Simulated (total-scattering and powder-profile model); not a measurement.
# Reading crystallite size from peak widths: Cs₂CuF₆

Cs₂CuF₆ in the tetragonal space group I4/mmm, a = 6.276 Å and c = 8.869 Å. The lines were simulated for Cu Kα₁ and Kα₂ radiation with everything equal but the crystallites: large ones, ones of 30 nm and 5 nm, and ones with a microstrain of 0.4 %. The left panel shows the shape that the simulation gives one line, without its neighbours; the right one shows the widths of all lines. All widths are those of the Kα₁ line alone; the Kα₂ line beside it widens the peak that is measured.

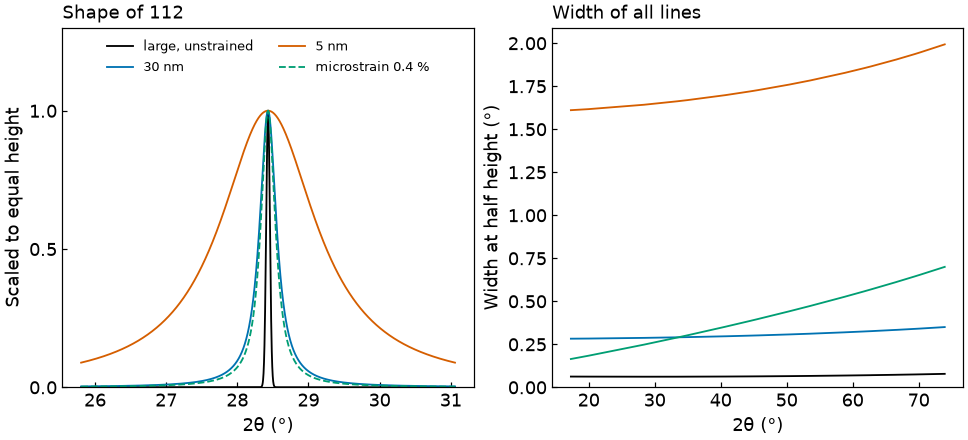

(112) at 28.4° is 0.061° wide for large, unstrained crystallites, which is the instrument's share, and 1.642° for crystallites of 5 nm. Scherrer's formula D = 0.9λ/(β cos θ), with the difference of 1.581° as β, gives 5.2 nm, close to the 5 nm put in. Microstrain, a spread of the lattice constants, broadens lines by 4ε tan θ and so acts most at high angles (0.164° to 0.700° wide over this range at 0.4 %), while the size broadens them by 1/cos θ, nearly evenly at low angles. That difference tells the two apart.
